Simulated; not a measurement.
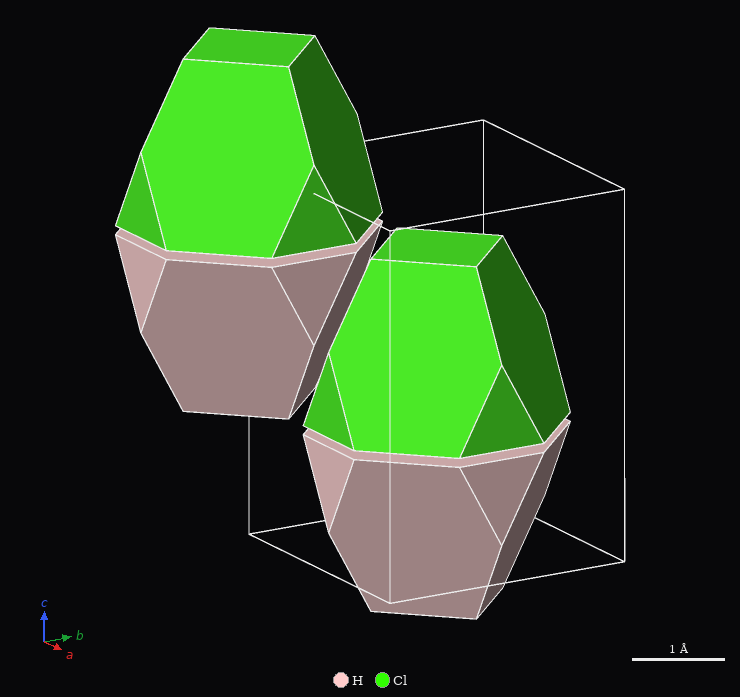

Computed Voronoi cells of the atoms in the unit cell of HCl (space group I4mm (No. 107), a = 2.986 Å, b = 2.986 Å, c = 4.253 Å, α = 90.00°, β = 90.00°, γ = 90.00°), coloured by the element inside, shrunk a little to part them. Source: the geometry relaxed (final pressure about 32 GPa) with DFT PBEsol, scalar-relativistic, plane waves, PAW.

```tsv
site	Wyckoff	x	y	z
H	2a	0.5000	0.5000	0.1803
Cl	2a	0.5000	0.5000	0.4877
```

Question: What share of the volume falls to each element, and how large are the cells?

Answer: H: 9.5 Å³ per atom, 50 % of the volume; Cl: 9.5 Å³ per atom, 50 % of the volume. The partition uses no radii, so it reflects positions alone and not ionic sizes.

Run time: the PBEsol cell relaxation behind this (2 atoms in its input) took 32 s of wall time on one thread (processor not recorded). The program was a development build.
